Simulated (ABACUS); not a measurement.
## Band-structure run, with input and output: Na

Na (Im-3m, 1 atom in the cell), computed with Kohn-Sham DFT of a periodic cell, LDA, PseudoDojo NC SR 0.4.1 LDA stringent, no spin polarisation (ABACUS 3.10.1).

The structure derives from an entry of the Crystallography Open Database. It belongs to a series of runs on one base structure; here: bands on the converged density.

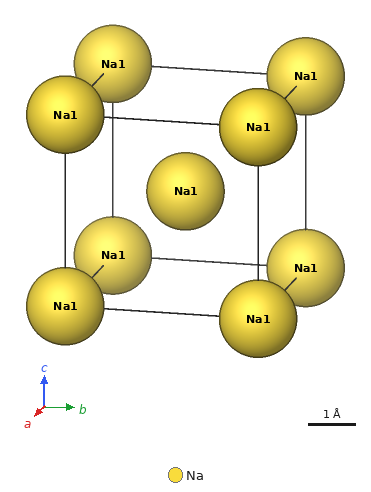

*The input geometry (spheres-only view of the cell 2 times as large as that of the calculation, set on its symmetry axes, seen slightly off an axis; atoms are numbered from 1 in the order of the input).*

**Input**
```
INPUT_PARAMETERS
suffix              Na
calculation         nscf
basis_type          lcao
pseudo_dir          ./
orbital_dir         ./
symmetry            -1
dft_functional      pz
ecutwfc             100.0
pseudo_rcut         10
nspin               1
nbands              14
ks_solver           genelpa
smearing_method     fd
smearing_sigma      0.00367493
scf_thr             1e-07
scf_nmax            100
mixing_type         broyden
mixing_beta         0.7
init_chg            file
out_band            1
```

**File STRU**
```
ATOMIC_SPECIES
Na 22.9898 Na.upf

NUMERICAL_ORBITAL
Na_confined-atom_9au_3s2p1d.orb

LATTICE_CONSTANT
1.8897261246

LATTICE_VECTORS
2.1410000000 2.1410000000 2.1410000000
-2.1410000000 2.1410000000 2.1410000000
-2.1410000000 -2.1410000000 2.1410000000

ATOMIC_POSITIONS
Direct

Na
0.0
1
0.0000000000 0.0000000000 0.0000000000 1 1 1
```

**File KPT**
```
K_POINTS
8
Line
0.00000000 0.00000000 0.00000000 10 // G
-0.50000000 -0.50000000 -0.50000000 10 // H
0.00000000 0.00000000 -0.50000000 10 // N
0.00000000 0.00000000 0.00000000 10 // G
-0.25000000 0.25000000 -0.25000000 10 // P
-0.50000000 -0.50000000 -0.50000000 1 // H
-0.25000000 0.25000000 -0.25000000 10 // P
0.00000000 0.00000000 -0.50000000 1 // N
```

Run on 4 threads of Intel Xeon @ 2.50GHz (Skylake/Cascade Lake), 16 GiB of memory available, shared host.

Launch command:
```bash
OMP_NUM_THREADS=1 mpirun -np 4 abacus > log
```

**Log**
```
ABACUS v3.10.1

               Atomic-orbital Based Ab-initio Computation at UStc

 ------------------------------------------------------------------------------------

 READING GENERAL INFORMATION
                           global_out_dir = OUT.Na/
                           global_in_card = INPUT
                               pseudo_dir = ./
                              orbital_dir = ./
                                    DSIZE = 4
                                    GSIZE = 1

 READING UNITCELL INFORMATION
                                    ntype = 1
                  lattice constant (Bohr) = 1.88973
              lattice constant (Angstrom) = 1

 READING ATOM TYPE 1
                               atom label = Na
                      L=0, number of zeta = 3
                      L=1, number of zeta = 2
                      L=2, number of zeta = 1
             number of atom for this type = 1

                        TOTAL ATOM NUMBER = 1
DIRECT COORDINATES
    atom                   x                   y                   z     mag                  vx                  vy                  vz
taud_Na1            0.0000000000        0.0000000000        0.0000000000  0.0000        0.0000000000        0.0000000000        0.0000000000

                          Volume (Bohr^3) = 264.915
                             Volume (A^3) = 39.2563

 Lattice vectors: (Cartesian coordinate: in unit of a_0)
               +2.141              +2.141              +2.141
               -2.141              +2.141              +2.141
               -2.141              -2.141              +2.141
 Reciprocal vectors: (Cartesian coordinate: in unit of 2 pi/a_0)
            +0.233536                  -0           +0.233536
            -0.233536           +0.233536                  -0
                   +0           -0.233536           +0.233536
 The esolver type has been set to : ksdft_lcao

                PAO radial cut off (Bohr) = 10

 Read in pseudopotential file is Na.upf
                     pseudopotential type = NC
          exchange-correlation functional = SLAPWNOGXNOGC
                 nonlocal core correction = 0
                        valence electrons = 9
                                     lmax = 1
                           number of zeta = 3
                     number of projectors = 4
                           L of projector = 0
                           L of projector = 0
                           L of projector = 1
                           L of projector = 1
 XC functional updated to : pz
          exchange-correlation functional = PZ
     initial pseudo atomic orbital number = 5

 SETUP THE ELECTRONS NUMBER
            electron number of element Na = 9
      total electron number of element Na = 9
            AUTOSET number of electrons:  = 9
                           occupied bands = 5
                                   NLOCAL = 14
                                   NBANDS = 14
                                   NBANDS = 14
                                   NLOCAL = 14

%%%%%%%%%%%%%%%%%%%%%%%%%%%%%%%%%%%%%%%%%%%%%%%%%%%%%%%%%%%%%%%%%%%%%%%%%%%%%%%%%%%%%%%%%%%%%%%%%%%%%%%%%%
 Warning: the number of valence electrons in pseudopotential > 1 for Na: [Ne] 3s1
 Pseudopotentials with additional electrons can yield (more) accurate outcomes, but may be less efficient.
 If you're confident that your chosen pseudopotential is appropriate, you can safely ignore this warning.
%%%%%%%%%%%%%%%%%%%%%%%%%%%%%%%%%%%%%%%%%%%%%%%%%%%%%%%%%%%%%%%%%%%%%%%%%%%%%%%%%%%%%%%%%%%%%%%%%%%%%%%%%%

 SETUP THE PLANE WAVE BASIS
 energy cutoff for charge/potential (unit:Ry) = 400
            fft grid for charge/potential = [ 45, 45, 45 ]
                        fft grid division = [ 3, 3, 3 ]
        big fft grid for charge/potential = [ 15, 15, 15 ]
                                     nbxx = 900
                                     nrxx = 24300

 SETUP PLANE WAVES FOR CHARGE/POTENTIAL
                    number of plane waves = 35793
                         number of sticks = 1477

 PARALLEL PW FOR CHARGE/POTENTIAL
     PROC   COLUMNS(POT)             PW
        1            369           8948
        2            369           8948
        3            369           8948
        4            370           8949
 --------------- sum -------------------
        4           1477          35793
                            number of |g| = 305
                                  max |g| = 36.1048
                                  min |g| = 0.109078

----------- Double Check Mixing Parameters Begin ------------
mixing_type: broyden
mixing_beta: 0.7
mixing_gg0: 1
mixing_gg0_min: 0.1
mixing_ndim: 8
----------- Double Check Mixing Parameters End ------------

 SETUP K-POINTS
                                    nspin = 1
                                   nkstot = 62
K-POINTS DIRECT COORDINATES
 KPOINTS    DIRECT_X    DIRECT_Y    DIRECT_Z  WEIGHT
       1  0.00000000  0.00000000  0.00000000  1.0000
       2 -0.05000000 -0.05000000 -0.05000000  1.0000
       3 -0.10000000 -0.10000000 -0.10000000  1.0000
       4 -0.15000000 -0.15000000 -0.15000000  1.0000
       5 -0.20000000 -0.20000000 -0.20000000  1.0000
       6 -0.25000000 -0.25000000 -0.25000000  1.0000
       7 -0.30000000 -0.30000000 -0.30000000  1.0000
       8 -0.35000000 -0.35000000 -0.35000000  1.0000
       9 -0.40000000 -0.40000000 -0.40000000  1.0000
      10 -0.45000000 -0.45000000 -0.45000000  1.0000
      11 -0.50000000 -0.50000000 -0.50000000  1.0000
      12 -0.45000000 -0.45000000 -0.50000000  1.0000
      13 -0.40000000 -0.40000000 -0.50000000  1.0000
      14 -0.35000000 -0.35000000 -0.50000000  1.0000
      15 -0.30000000 -0.30000000 -0.50000000  1.0000
      16 -0.25000000 -0.25000000 -0.50000000  1.0000
      17 -0.20000000 -0.20000000 -0.50000000  1.0000
      18 -0.15000000 -0.15000000 -0.50000000  1.0000
      19 -0.10000000 -0.10000000 -0.50000000  1.0000
      20 -0.05000000 -0.05000000 -0.50000000  1.0000
      21  0.00000000  0.00000000 -0.50000000  1.0000
      22  0.00000000  0.00000000 -0.45000000  1.0000
      23  0.00000000  0.00000000 -0.40000000  1.0000
      24  0.00000000  0.00000000 -0.35000000  1.0000
      25  0.00000000  0.00000000 -0.30000000  1.0000
      26  0.00000000  0.00000000 -0.25000000  1.0000
      27  0.00000000  0.00000000 -0.20000000  1.0000
      28  0.00000000  0.00000000 -0.15000000  1.0000
      29  0.00000000  0.00000000 -0.10000000  1.0000
      30  0.00000000  0.00000000 -0.05000000  1.0000
[... 32 further k points ...]

           k-point number in this process = 62
       minimum distributed K point number = 62

[... K-POINTS CARTESIAN COORDINATES: 62 rows ...]

[... K-POINTS DIRECT COORDINATES: 62 rows ...]

 SETUP PLANE WAVES FOR WAVE FUNCTIONS
     energy cutoff for wavefunc (unit:Ry) = 100
              fft grid for wave functions = [ 45, 45, 45 ]
                    number of plane waves = 5481
                         number of sticks = 419

 PARALLEL PW FOR WAVE FUNCTIONS
     PROC   COLUMNS(POT)             PW
        1            105           1370
        2            105           1371
        3            104           1370
        4            105           1370
 --------------- sum -------------------
        4            419           5481

 SET NONLOCAL PSEUDOPOTENTIAL PROJECTORS
 max number of nonlocal projetors among all species is 4

 -------------------------------------------
 NONSELF-CONSISTENT
 -------------------------------------------

 SETUP SEARCHING RADIUS FOR PROGRAM TO SEARCH ADJACENT ATOMS
                  longest orb rcut (Bohr) = 9
   longest nonlocal projector rcut (Bohr) = 1.58
                     search radius (Bohr) = 21.2
              searching radius is (Bohr)) = 21.2
         searching radius unit is (Bohr)) = 1.89
                         PeriodicBoundary = 1
                        Radius(unit:lat0) = 11.2
                                   glayer = [ 5, 5, 5 ]
                             glayer_minus = [ 4, 4, 4 ]

Find the coordinate range of the input atom(unit:lat0).
                                  min_tau = [ -25.7, -25.7, -25.7 ]
                                  max_tau = [ 25.7, 25.7, 25.7 ]
                                BoxNumber = [ 9, 9, 9 ]

 SETUP EXTENDED REAL SPACE GRID FOR GRID INTEGRATION
                          real space grid = [ 45, 45, 45 ]
                 big cell numbers in grid = [ 15, 15, 15 ]
             meshcell numbers in big cell = [ 3, 3, 3 ]
                        extended fft grid = [ 24, 24, 24 ]
                dimension of extened grid = [ 64, 64, 64 ]
                            UnitCellTotal = 125
              Atom number in sub-FFT-grid = 1
    Local orbitals number in sub-FFT-grid = 14
                                ParaV.nnr = 4361
                                 init_chg = file
 try to read charge from file
 Read in the charge density: OUT.Na//Na-CHARGE-DENSITY.restart

 LCAO ALGORITHM --------------- ION=   1  ELEC=   1--------------------------------
[... levels at 62 k points of this process ...]

 Density error is 0.00000000000
----------------------------------------------------------
     Energy           Rydberg                 eV
----------------------------------------------------------
 E_KohnSham     -91.2242177373       -1241.1691568196
 E_KS(sigma->0) -91.2239604756       -1241.1656565949
 E_Harris       -91.2242177373       -1241.1691568196
 E_band         -17.8319648091       -242.6163279398
 E_one_elec     -82.6315416491       -1124.2598009521
 E_Hartree      41.1492058537        559.8636677859
 E_xc           -13.3121866760       -181.1215916333
 E_Ewald        -36.4291807426       -495.6444315707
 E_entropy(-TS) -0.0005145234        -0.0070004495
 E_descf        0.0000000000         0.0000000000
 E_exx          0.0000000000         0.0000000000
 E_Fermi        0.1698026353         2.3102833754
----------------------------------------------------------

 charge density convergence is achieved
 final etot is -1241.1691568 eV
 EFERMI = 2.3102833754 eV

 STATE ENERGY(eV) AND OCCUPATIONS    NSPIN == 1
 1/62 kpoint (Cartesian) = 0.0000 0.0000 0.0000 (1101 pws)
       1       -50.9139      0.0322581
       2       -23.4462      0.0322581
       3       -23.4462      0.0322581
       4       -23.4462      0.0322581
       5       -1.88064      0.0322581
       6        14.2715        0.00000
       7        14.2715        0.00000
       8        14.2715        0.00000
       9        20.9508        0.00000
      10        25.0973        0.00000
      11        25.0973        0.00000
      12        25.0973        0.00000
      13        29.2962        0.00000
      14        29.2962        0.00000

 2/62 kpoint (Cartesian) = 0.0000 0.0000 -0.023354 (1115 pws)
       1       -50.9138      0.0322581
       2       -23.4472      0.0322581
       3       -23.4467      0.0322581
       4       -23.4467      0.0322581
       5       -1.79599      0.0322581
       6        13.8066        0.00000
       7        13.8066        0.00000
       8        13.8587        0.00000
       9        21.2377        0.00000
      10        25.2559        0.00000
      11        25.5557        0.00000
      12        25.5557        0.00000
      13        28.9785        0.00000
      14        29.5028        0.00000

 3/62 kpoint (Cartesian) = 0.0000 0.0000 -0.046707 (1120 pws)
       1       -50.9136      0.0322581
       2       -23.4500      0.0322581
       3       -23.4480      0.0322581
       4       -23.4480      0.0322581
       5       -1.54276      0.0322581
       6        12.6608        0.00000
       7        12.6608        0.00000
       8        12.9342        0.00000
       9        21.5790        0.00000
      10        25.7236        0.00000
      11        26.6858        0.00000
      12        26.6858        0.00000
      13        28.0759        0.00000
      14        30.3514        0.00000

 4/62 kpoint (Cartesian) = 0.0000 0.0000 -0.070061 (1120 pws)
       1       -50.9131      0.0322581
       2       -23.4539      0.0322581
       3       -23.4501      0.0322581
       4       -23.4501      0.0322581
       5       -1.12303      0.0322581
       6        11.2619    5.70372e-80
       7        11.2619    5.70372e-80
       8        11.9233    1.02652e-85
       9        21.3686        0.00000
      10        26.4746        0.00000
      11        26.7255        0.00000
      12        28.0645        0.00000
      13        28.0645        0.00000
      14        32.0514        0.00000

 5/62 kpoint (Cartesian) = 0.0000 0.0000 -0.093414 (1117 pws)
       1       -50.9126      0.0322581
       2       -23.4582      0.0322581
       3       -23.4528      0.0322581
       4       -23.4528      0.0322581
       5      -0.539901      0.0322581
       6        9.90123    3.75395e-68
       7        9.90123    3.75395e-68
       8        11.0235    6.70646e-78
       9        20.6821        0.00000
      10        25.1163        0.00000
      11        27.4617        0.00000
      12        29.3963        0.00000
      13        29.3963        0.00000
      14        34.2518        0.00000

 6/62 kpoint (Cartesian) = 0.0000 0.0000 -0.11677 (1114 pws)
       1       -50.9120      0.0322581
       2       -23.4621      0.0322581
       3       -23.4559      0.0322581
       4       -23.4559      0.0322581
       5       0.205080      0.0322581
       6        8.72090    6.70994e-58
       7        8.72090    6.70994e-58
       8        10.2918    1.52128e-71
       9        19.7670        0.00000
      10        23.4464        0.00000
      11        28.6122        0.00000
      12        30.5305        0.00000
      13        30.5305        0.00000
      14        36.4425        0.00000

[... levels at 56 further k points ...]

 --------------------------------------------
 !FINAL_ETOT_IS -1241.169156819633 eV
 --------------------------------------------

 Output bands in file: OUT.Na/BANDS_1.dat
```

**Standard output**
```
ABACUS v3.10.1

               Atomic-orbital Based Ab-initio Computation at UStc

 dft_functional readin is: pz
 dft_functional in pseudopot file is: SLAPWNOGXNOGC
 Please make sure this is what you need

%%%%%%%%%%%%%%%%%%%%%%%%%%%%%%%%%%%%%%%%%%%%%%%%%%%%%%%%%%%%%%%%%%%%%%%%%%%%%%%%%%%%%%%%%%%%%%%%%%%%%%%%%
 Warning: the number of valence electrons in pseudopotential > 1 for Na: [Ne] 3s1
 Pseudopotentials with additional electrons can yield (more) accurate outcomes, but may be less efficient.
 If you're confident that your chosen pseudopotential is appropriate, you can safely ignore this warning.
%%%%%%%%%%%%%%%%%%%%%%%%%%%%%%%%%%%%%%%%%%%%%%%%%%%%%%%%%%%%%%%%%%%%%%%%%%%%%%%%%%%%%%%%%%%%%%%%%%%%%%%%%

 UNIFORM GRID DIM        : 45 * 45 * 45
 UNIFORM GRID DIM(BIG)   : 15 * 15 * 15
 ---------------------------------------------------------
 ---------------------------------------------------------
 SPIN    KPOINTS         PROCESSORS  THREADS     NBASE
 1       62              4           4           14
 ---------------------------------------------------------
 Use Systematically Improvable Atomic bases
 ---------------------------------------------------------
 ELEMENT ORBITALS        NBASE       NATOM       XC
 Na      3s2p1d-9au      14          1
 ---------------------------------------------------------
 Initial plane wave basis and FFT box
 ---------------------------------------------------------
 -------------------------------------------
 NONSELF-CONSISTENT :
 -------------------------------------------
 START CHARGE      : file
 ITER       ETOT/eV          EDIFF/eV         DRHO     TIME/s
 GE1     -1.24116916e+03   0.00000000e+00   0.0000e+00   0.24
```

**Key numbers**

- outcome: converged
- space group (tolerance 0.01 Å): Im-3m (229)
- electrons treated: 9
- Fermi energy of the self-consistent step: 1.400 eV
- wall time: 0.68 s (CPU time 2.4 s)
- peak memory: 0.36 GiB

Points of doubt noted for this run: home made orbitals.
